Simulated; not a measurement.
## Ba2Fe2S2OF2: parallel and opposed starts

A self-consistent run ends on one state, which hangs on the start. Several orders of Ba2Fe2S2OF2 are therefore started and their energies compared.

Calculated with an electronic-structure code; LDA; plane-wave spin-polarised DFT, collinear, default PAW files, self-consistent single point.

### 1. Set-up

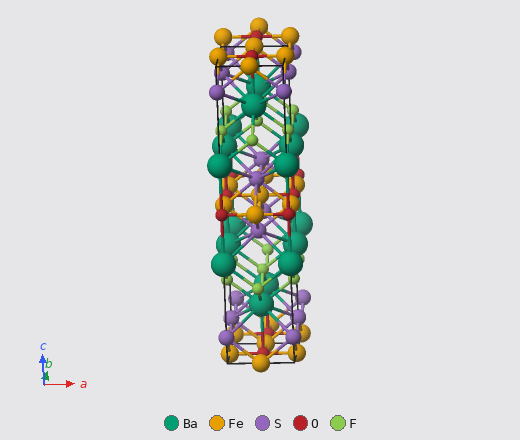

The starting structure, seen slightly off an axis (barium teal, iron orange, sulfur purple, oxygen red, fluorine green). 1×2×1 cells are drawn. This picture shows the conventional cell, with its axes. Some periodic images of atoms are drawn too.

Structure file:

```cif
data_structure
_symmetry_space_group_name_H-M 'I4/mmm'
_symmetry_Int_Tables_number 139
_cell_length_a 4.1238
_cell_length_b 4.1238
_cell_length_c 19.0885
_cell_angle_alpha 90.000
_cell_angle_beta 90.000
_cell_angle_gamma 90.000
_cell_volume 324.61
loop_
_atom_site_label
_atom_site_type_symbol
_atom_site_symmetry_multiplicity
_atom_site_Wyckoff_symbol
_atom_site_fract_x
_atom_site_fract_y
_atom_site_fract_z
_atom_site_occupancy
Ba1 Ba 4 e 0.50000 0.50000 0.16591 1
Fe1 Fe 4 c 0.50000 0.00000 0.00000 1
S1 S 4 e 0.00000 0.00000 0.08710 1
O1 O 2 b 0.50000 0.50000 0.00000 1
F1 F 4 d 0.50000 0.00000 0.25000 1
```

### 2. Start 1: ferro ++

The first start has every moment pointing the same way.

File input.yaml:

```yaml
crystal:
  lattice:
    - [-2.061885, 2.061885, 9.54425]
    - [2.061885, -2.061885, 9.54425]
    - [2.061885, 2.061885, -9.54425]
  atoms:
    - { symbol: Ba, position: [0.66591, 0.66591, 0.0] }
    - { symbol: Ba, position: [0.33409, 0.33409, 0.0] }
    - { symbol: Fe, position: [0.0, 0.5, 0.5], spin: 4.0 }
    - { symbol: Fe, position: [0.5, 0.0, 0.5], spin: 4.0 }
    - { symbol: S, position: [0.0871, 0.0871, 0.0] }
    - { symbol: S, position: [0.9129, 0.9129, 0.0] }
    - { symbol: O, position: [0.5, 0.5, 0.0] }
    - { symbol: F, position: [0.25, 0.75, 0.5] }
    - { symbol: F, position: [0.75, 0.25, 0.5] }
magnetization:
  spin_polarized: true
kpoints:
  mp_grid: { grid: [10, 10, 10] }
hamiltonian:
  xc: lda
scf:
  occupations: { method: fermi_dirac, width: 0.1 }
  lower_state_search: "off"
checkpoint:
  write: ground.run
  compress: false
  write_wavefunctions: false
  write_every: 100000
```

Launch:

```
$ dft run input.yaml --threads 4 --pin off --max-ram 15360MiB --backend cpu --events-out ev --progress --plain --runs-dir out
```

Numbers of over 12 decimals in the logs are rounded to 6 here.

What it wrote:

```text
basis.fft_grid_basis auto: the FFT boxes are laid along the combinations [[1, 0, 1], [0, 1, 1], [0, 0, 1]] of the cell's own vectors, 4.124, 4.124 and 9.980 Å long. The dense box has 30×30×72 points. Along the cell's own vectors, as sized, it would have 72×72×72, 5.76 times as many. Of the 16 symmetry operations that the crystal satisfies within crystal.symmetry.tolerance (time reversal apart; of a slab, those that k [...]
Engine: dft, aarch64-unknown-linux-gnu
Pseudopotentials: kind: paw
Pseudopotential: Ba, paw, valence charge 10, recommended cutoff 420 eV (normal), Ba.paw
Pseudopotential: Fe, paw, valence charge 16, recommended cutoff 420 eV (normal), Fe.paw
Pseudopotential: S, paw, valence charge 6, recommended cutoff 420 eV (normal), S.paw
Pseudopotential: O, paw, valence charge 6, recommended cutoff 420 eV (normal), O.paw
Pseudopotential: F, paw, valence charge 7, recommended cutoff 420 eV (normal), F.paw
Functional definition: SPW92
  exchange = slater_x
  correlation = pw_c
Crystal: 9 atoms, lattice volume = 162.305 Å³
Basis set: ecut = 420 eV, 3179 PW (Γ), FFT grids on a1+a3, a2+a3, a3
Bands: 56, of which v1, the nominal top of the filled ones, is band 42 counted from 1 (41 counted from 0)
Symmetry: 16 space group operations
Space group: I4/mmm (ITA 139), of the structure as read, at distance tolerance 5.5e-5 Å
Magnetic group: BNS 139.531 (UNI 1191), of the structure as read, at distance tolerance 5.5e-5 Å
k-points: 102 of 1000
Non-local potential: Ba, projectors of the file, l = 0: 3, l = 1: 2, l = 2: 2, l = 3: 2
Non-local potential: Fe, projectors of the file, l = 0: 3, l = 1: 2, l = 2: 3, l = 3: 1
Non-local potential: S, projectors of the file, l = 0: 2, l = 1: 2, l = 2: 2
Non-local potential: O, projectors of the file, l = 0: 2, l = 1: 2, l = 2: 1
Non-local potential: F, projectors of the file, l = 0: 2, l = 1: 2, l = 2: 1
PAW form: soft (Blöchl's): semilocal exchange-correlation on the pseudo side does not see the compensation charge
PAW frozen core: Ba, regenerated for the run's functional, and the local potential with it (the file was generated under x = pbe(κ = 0.804, μ = 0.219515), c = pbe(β = 0.066725))
PAW frozen core: Fe, regenerated for the run's functional, and the local potential with it (the file was generated under x = pbe(κ = 0.804, μ = 0.219515), c = pbe(β = 0.066725))
PAW frozen core: S, regenerated for the run's functional, and the local potential with it (the file was generated under x = pbe(κ = 0.804, μ = 0.219515), c = pbe(β = 0.066725))
PAW frozen core: O, regenerated for the run's functional, and the local potential with it (the file was generated under x = pbe(κ = 0.804, μ = 0.219515), c = pbe(β = 0.066725))
PAW frozen core: F, regenerated for the run's functional, and the local potential with it (the file was generated under x = pbe(κ = 0.804, μ = 0.219515), c = pbe(β = 0.066725))
PAW one-centre angular grid: Ba, 194 points (default); XC on 64 Gauss nodes
PAW one-centre angular grid: Fe, 590 points (default); XC on 64 Gauss nodes
PAW one-centre angular grid: S, 110 points (default); XC on 64 Gauss nodes
PAW one-centre angular grid: O, 110 points (default); XC on 64 Gauss nodes
PAW one-centre angular grid: F, 110 points (default); XC on 64 Gauss nodes
Initial density: superposition of atomic densities (chi_scale 0.1, normalization cell, long waves 90 % of neutral atoms (reshape's long-wave potential 1.90 eV rms, cloud 2.81 Å wide))
Starting moments: Σ|m| = 8 μB on 2 of 9 sites
Initial wavefunctions: pseudopotential atomic-orbital guess
Functional: x = slater, c = lda
SCF iter   1: F=—  HF=-24342.413626 eV  |F-HF|=—  |Δ(HF+E_count)|=         —  Δρ=3.98e-1 (↑2.20e-1 ↓3.98e-1)  dr2=1.18e3  dr2_m=3.54e1  M=0.146 μB ∫|m|=0.830 μB  β_m=0.30  ethr=3.10e-3  ⟨swp⟩=9.9  Hψ=54730  notcnv=0  defer=1
preconditioner: auto → Kerker (q_TF=auto, 2.445 Å⁻¹)  [metal: Δε(μ)=0.009 eV  Ē_g=11.104 eV  σ=0.100 eV  W_gap=0.02  n_scr=42 (ndim 8)  ℏωp=23.3 eV  f_vac=0.000  D(μ)=5.49/eV (n_scr^D=42)]
spin=Collinear: Kerker preconditioning applied to the charge; magnetization (m = ρ↑ − ρ↓) channel mixes plain (no charge-response kernel on spin).
SCF iter   2: F=—  HF=-24309.572713 eV  |F-HF|=—  |Δ(HF+E_count)|=    3.28e1  Δρ=1.97e-1 (↑1.97e-1 ↓1.20e-1)  dr2=1.38e2  dr2_m=2.81e0  M=6.694 μB ∫|m|=6.906 μB  β_m=0.30  ethr=3.10e-3  ⟨swp⟩=7.7  Hψ=39676  notcnv=0  defer=436
SCF iter   3: F=—  HF=-24292.887482 eV  |F-HF|=—  |Δ(HF+E_count)|=    1.67e1  Δρ=4.56e-2 (↑4.42e-2 ↓4.56e-2)  dr2=8.55e0  dr2_m=1.68e-1  M=7.742 μB ∫|m|=7.754 μB  β_m=0.30  ethr=3.10e-3  ⟨swp⟩=5.6  Hψ=32195  notcnv=0  defer=93
SCF iter   4: F=—  HF=-24291.531488 eV  |F-HF|=—  |Δ(HF+E_count)|=    1.36e0  Δρ=2.00e-2 (↑1.87e-2 ↓2.00e-2)  dr2=2.53e0  dr2_m=1.23e-1  M=7.705 μB ∫|m|=7.714 μB  β_m=0.30  ethr=3.10e-3  ⟨swp⟩=2.8  Hψ=22943  notcnv=0  defer=415
Mixer restart at iter 4: flushing history
spin-set hold released at iteration 4 (the charge has settled, or the pull on large starting moments outlasts its swing): the magnetisation degrees of freedom join the quasi-Newton model from the next iteration; the mixer history was flushed
SCF iter   5: F=—  HF=-24291.364506 eV  |F-HF|=—  |Δ(HF+E_count)|=   1.67e-1  Δρ=1.32e-2 (↑1.13e-2 ↓1.32e-2)  dr2=1.69e0  dr2_m=8.38e-2  M=7.660 μB ∫|m|=7.670 μB  β_m=0.54  ethr=3.01e-3  ⟨swp⟩=2.1  Hψ=15802  notcnv=0  defer=570
SCF iter   6: F=—  HF=-24291.174426 eV  |F-HF|=—  |Δ(HF+E_count)|=   1.90e-1  Δρ=7.25e-3 (↑7.08e-3 ↓7.25e-3)  dr2=9.55e-1  dr2_m=7.09e-3  M=7.744 μB ∫|m|=7.759 μB  β_m=0.60  ethr=2.02e-3  ⟨swp⟩=3.2  Hψ=18017  notcnv=0  defer=577
SCF iter   7: F=—  HF=-24291.027948 eV  |F-HF|=—  |Δ(HF+E_count)|=   1.46e-1  Δρ=8.74e-3 (↑4.04e-3 ↓8.74e-3)  dr2=6.93e-1  dr2_m=1.46e-2  M=7.558 μB ∫|m|=7.582 μB  β_m=0.53  ethr=1.14e-3  ⟨swp⟩=3.5  Hψ=21485  notcnv=0  defer=615
SCF iter   8: F=—  HF=-24290.935337 eV  |F-HF|=—  |Δ(HF+E_count)|=   9.26e-2  Δρ=2.75e-3 (↑2.59e-3 ↓2.75e-3)  dr2=2.83e-1  dr2_m=3.22e-3  M=7.670 μB ∫|m|=7.696 μB  β_m=0.73  ethr=8.25e-4  ⟨swp⟩=3.1  Hψ=15261  notcnv=0  defer=647
SCF iter   9: F=—  HF=-24290.878003 eV  |F-HF|=—  |Δ(HF+E_count)|=   5.73e-2  Δρ=1.41e-3 (↑1.36e-3 ↓1.41e-3)  dr2=6.28e-2  dr2_m=5.97e-4  M=7.697 μB ∫|m|=7.721 μB  β_m=0.86  ethr=3.37e-4  ⟨swp⟩=3.5  Hψ=17580  notcnv=0  defer=699
SCF iter  10: F=—  HF=-24290.865801 eV  |F-HF|=—  |Δ(HF+E_count)|=   1.22e-2  Δρ=1.62e-3 (↑1.41e-3 ↓1.62e-3)  dr2=1.85e-2  dr2_m=9.13e-4  M=7.733 μB ∫|m|=7.757 μB  β_m=0.83  ethr=7.48e-5  ⟨swp⟩=2.9  Hψ=18515  notcnv=0  defer=681
SCF iter  11: F=—  HF=-24290.861904 eV  |F-HF|=—  |Δ(HF+E_count)|=   3.90e-3  Δρ=7.31e-4 (↑7.08e-4 ↓7.31e-4)  dr2=2.83e-3  dr2_m=2.95e-5  M=7.723 μB ∫|m|=7.747 μB  β_m=0.77  ethr=2.20e-5  ⟨swp⟩=2.4  Hψ=21214  notcnv=0  defer=649
SCF iter  12: F=—  HF=-24290.861236 eV  |F-HF|=—  |Δ(HF+E_count)|=   6.68e-4  Δρ=4.09e-4 (↑2.03e-4 ↓4.09e-4)  dr2=6.20e-4  dr2_m=3.33e-5  M=7.726 μB ∫|m|=7.749 μB  β_m=0.89  ethr=3.37e-6  ⟨swp⟩=2.0  Hψ=18309  notcnv=0  defer=649
SCF iter  13: F=—  HF=-24290.861236 eV  |F-HF|=—  |Δ(HF+E_count)|=   6.67e-7  Δρ=1.88e-4 (↑1.22e-4 ↓1.88e-4)  dr2=1.17e-4  dr2_m=7.43e-6  M=7.728 μB ∫|m|=7.752 μB  β_m=0.89  ethr=7.38e-7  ⟨swp⟩=2.2  Hψ=16113  notcnv=0  defer=649
SCF iter  14: F=—  HF=-24290.861227 eV  |F-HF|=—  |Δ(HF+E_count)|=   9.80e-6  Δρ=5.91e-5 (↑5.91e-5 ↓5.56e-5)  dr2=1.73e-5  dr2_m=1.21e-7  M=7.730 μB ∫|m|=7.754 μB  β_m=0.80  ethr=1.39e-7  ⟨swp⟩=2.0  Hψ=17551  notcnv=0  defer=649
SCF iter  15: F=—  HF=-24290.861222 eV  |F-HF|=—  |Δ(HF+E_count)|=   4.37e-6  Δρ=2.79e-5 (↑1.88e-5 ↓2.79e-5)  dr2=2.93e-6  dr2_m=9.03e-8  M=7.731 μB ∫|m|=7.754 μB  β_m=0.90  ethr=2.06e-8  ⟨swp⟩=2.0  Hψ=18542  notcnv=0  defer=650
SCF iter  16: F=—  HF=-24290.861223 eV  |F-HF|=—  |Δ(HF+E_count)|=   3.48e-7  Δρ=2.05e-5 (↑9.16e-6 ↓2.05e-5)  dr2=1.15e-6  dr2_m=8.59e-8  M=7.730 μB ∫|m|=7.754 μB  β_m=0.77  ethr=3.49e-9  ⟨swp⟩=2.1  Hψ=18374  notcnv=0  defer=650
SCF iter  17: F=-24290.861222 eV  HF=-24290.861222 eV  |F-HF|=4.20e-8  |Δ(HF+E_count)|=   1.37e-7  Δρ=4.66e-6 (↑2.60e-6 ↓4.66e-6)  dr2=7.62e-8  dr2_m=4.84e-9  M=7.730 μB ∫|m|=7.754 μB  ethr=1.19e-10  ⟨swp⟩=12.1  Hψ=54252  notcnv=0
SCF 1 converged in 17 iterations: F = -24290.861222 eV  dr2 = 7.62e-8
  greatest PAW one-centre occupation: 1.005 electrons in one spin orbital (limit 2), on the Fe atom at site 2 (counted from 0), in its partial waves of l = 1
SCF converged after 17 iterations
Magnetization: 7.7304 μB (45.8652 up, 38.1348 down)
Absolute magnetization: 7.7536 μB (∫|ρ↑−ρ↓|, with the PAW one-centre terms)
Spin contamination: 0.0478 ħ² per cell (⟨S²⟩ above its minimum at these occupations)
Per-site moments (μB) at R_I (Å): [(0.00817351, 1.077871), (0.00817351, 1.077871), (3.120406, 0.850528), (3.120406, 0.850528), (0.208384, 1.092591), (0.208384, 1.092591), (0.275620, 0.850528), (0.00286954, 1.077871), (0.00286954, 1.077871)]
Free energy (F): -24290.861222 eV
Harris-Foulkes:  -24290.861222 eV  (|F-HF|=4.20e-8)
Internal energy: -24290.710172 eV  (E = F + TS)
E sigma→0 (E₀):  -24290.785697 eV
Entropy (-TS):   -0.151050 eV (-16.783 meV/atom)
Fermi energy:    9.412502 eV
--- Per-component energies (eV) ---
  E_band       = -782.531485
  E_kinetic    = 1820.161068
  E_local      = -10405.494568  (includes V_loc(G=0)·N_el)
  E_nonlocal   = 844.253741
  E_hartree    = 4431.825764
  E_xc         = -984.381331
  E_vxc        = -1039.413057  (∫ρ·V_xc dr)
  E_paw        = -14393.128209  (= ΣΔE_a)
  E_vpaw       = -865.677429  (= ΣTr[D̂ρ^β])
  E_aug_tail   = 0.007766  (compensation charges beyond the density's cutoff)
  E_ewald      = -5605.952326
  E_core_change = 1.997923  (= ΣΔE_core)
  E_smearing   = -0.151050  (= −TS)
  E_closure    = 0.000000  (closes the sum)
  Σ components = -24290.861222   (vs F -24290.861222, Δ=0.00e0)
```

Wall time 62 s (4 threads of Arm Neoverse V1, shared host); peak memory 1.4 GiB.

The column dr2 measures how far the density is from self-consistency, as an energy; F and HF (Harris–Foulkes) agree once it is small.

Site moment by atom:

```csv
atom,site moment (μB)
Ba1,0.01
Ba2,0.01
Fe3,3.12
Fe4,3.12
S5,0.21
S6,0.21
O7,0.28
F8,0.00
F9,0.00
```

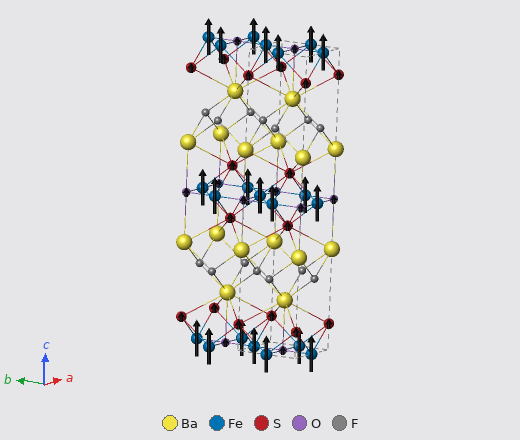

Site moment as arrows, the longest 3.12 μB. Up and down stand for the sign. Arrows give size and sign along the axis of quantisation, drawn up and down the page. Each arrow also spans its atom, so small moments look longer than they are. 1×2×1 conventional cells are drawn. Some periodic images of atoms are drawn too.

The run ends ferromagnetic, with moments up to 3.12 μB.

### 3. Run 2 (antiferro +−)

Now an order with opposed moments, at the same cutoff and smearing.

input.yaml, as its differences from that of step 2:

```diff
@@ -9,3 +9,3 @@
     - { symbol: Fe, position: [0.0, 0.5, 0.5], spin: 4.0 }
-    - { symbol: Fe, position: [0.5, 0.0, 0.5], spin: 4.0 }
+    - { symbol: Fe, position: [0.5, 0.0, 0.5], spin: -4.0 }
     - { symbol: S, position: [0.0871, 0.0871, 0.0] }
```

What it wrote:

```text
[...]
Crystal: 9 atoms, lattice volume = 162.305 Å³
Basis set: ecut = 420 eV, 3179 PW (Γ), FFT grids on a1+a3, a2+a3, a3
Bands: 56, of which v1, the nominal top of the filled ones, is band 42 counted from 1 (41 counted from 0)
Symmetry: 8 space group operations
[...]
k-points: 171 of 1000
[...]
Starting moments: Σ|m| = 8 μB on 2 of 9 sites
Starting magnetic order: altermagnet, d-wave, planar spin-momentum locking; spin-degenerate planes through Γ normal to [1 -1 0], [1 1 2] of the run's lattice
[...]
SCF iter   1: F=—  HF=-24342.476130 eV  |F-HF|=—  |Δ(HF+E_count)|=         —  Δρ=3.21e-1 (↑3.21e-1 ↓3.21e-1)  dr2=1.17e3  dr2_m=3.50e1  M=-0.000 μB ∫|m|=0.681 μB  β_m=0.30  ethr=3.10e-3  ⟨swp⟩=8.8  Hψ=90479  notcnv=0  defer=205
[...]
SCF iter  20: F=-24290.741862 eV  HF=-24290.741862 eV  |F-HF|=1.33e-8  |Δ(HF+E_count)|=   6.87e-8  Δρ=2.42e-6 (↑1.69e-6 ↓2.42e-6)  dr2=2.21e-8  dr2_m=1.76e-9  M=0.000 μB ∫|m|=6.773 μB  ethr=1.19e-10  ⟨swp⟩=11.5  Hψ=88639  notcnv=0
SCF 1 converged in 20 iterations: F = -24290.741862 eV  dr2 = 2.21e-8
[...]
SCF converged after 20 iterations
Magnetization: 0.0000 μB (42.0000 up, 42.0000 down)
Absolute magnetization: 6.7758 μB (∫|ρ↑−ρ↓|, with the PAW one-centre terms)
[...]
Per-site moments (μB) at R_I (Å): [(3.6534641076623895e-8, 1.077871), (3.653464116512179e-8, 1.077871), (2.970813, 0.850528), (-2.970802, 0.850528), (-2.244469064258128e-7, 1.092591), (-2.2444690648467593e-7, 1.092591), (-1.5223509260367512e-7, 0.850528), (-4.20617326357467e-8, 1.077871), (-4.2061732718800157e-8, 1.077871)]
Free energy (F): -24290.741862 eV
[...]
Internal energy: -24290.523528 eV  (E = F + TS)
E sigma→0 (E₀):  -24290.632695 eV
Entropy (-TS):   -0.218333 eV (-24.259 meV/atom)
Fermi energy:    9.550466 eV
[...]
```

The job ended after 1.9 min (4 threads; peak memory 2 GiB; 7.3 min of CPU time).

Site moment by atom:

```csv
atom,site moment (μB)
Ba1,0.00
Ba2,0.00
Fe3,2.97
Fe4,-2.97
S5,0.00
S6,0.00
O7,0.00
F8,0.00
F9,0.00
```

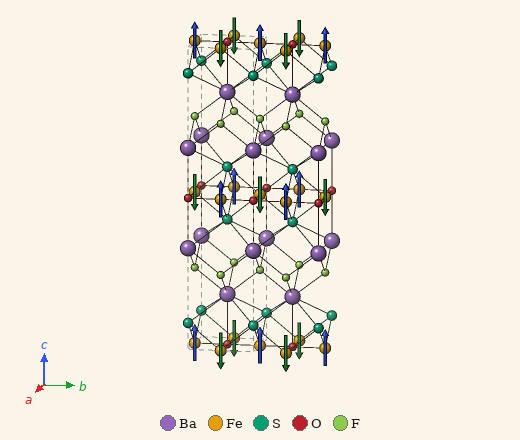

Site moment as arrows, the longest 2.97 μB. Up and down stand for the sign. Arrows give size and sign along the axis of quantisation, drawn up and down the page. The two directions have two colours. 1×2×1 conventional cells are drawn. Some periodic images of atoms are drawn too.

The run ends antiferromagnetic, with moments up to 2.97 μB, 13.3 meV an atom above the first run in free energy.

### 4. Energies of the orders

Lowest of the starts tried; no proof of the ground state. Ranking, by row:

```csv
typed order,final state,order kept,energy over the lowest (meV an atom),energy (meV a magnetic atom),largest moment (μB),net moment (μB a cell),atoms
ferro ++,ferromagnetic,yes,0,0,3.12,7.73,9
antiferro +-,antiferromagnetic,yes,13.26,59.68,2.971,0,9
```

### 5. Results

| Property | Result |
| --- | --- |
| lowest state found | ferromagnetic (typed ferro ++) |
| largest site moment in that state | 3.12 μB |
| net moment a cell in that state | 7.73 μB |
| next state | antiferromagnetic, 59.7 meV a magnetic atom higher |

Of the runs that finished, the ferromagnetic state from the start «ferro ++» lies lowest, with moments up to 3.12 μB, 60 meV a magnetic atom below the next, an antiferromagnetic state. The moments on Fe change by no more than 5 % between the orders, so they keep their size. A coupling run on the lowest state with moments reads a negative rotation (-135 meV a cell at q = (0.00, 0.00, -0.50) of its cell, a point of a coarse mesh), so another order, collinear or not, may lie lower; for orders in the ranking the self-consistent energies outweigh this reading. These are free energies at a smearing of 0.1 eV; extrapolated to zero width the step to the next state is 76.5 meV a magnetic atom.

To bear in mind: Only free energies at a smearing of 0.1 eV are compared; with states at the Fermi level the differences shift at zero width. Only 2 distinct collinear end states were compared; further patterns, canted and longer-period orders are not in the ranking. The cell is a database entry; whether it is the phase that this substance takes at low temperature was not checked, so the results belong to this structure alone. The program's own search for lower states was off in the run that this rests on. This state has no gap, for one spin at least. Whether the real crystal is a metal was not checked: correlation or a distortion that this level or cell lacks can open a gap in such compounds.

[Logs and program files are shortened in this print: banners, set-up blocks, solver, clock and traceback lines can be left out without a mark of their own.]

[Logs are printed without paths, hosts, clocks, repeated set-up lines and the standing remarks that a program may print on its own settings, such as how far it seeks lower states.]

[Hosts, paths, dates, database ids (printed as entryN), source tags and the programs' standing remarks are cut or masked in the printed files.]

[Where a cell is said to come from a database of computed structures, the database is the Materials Project.]
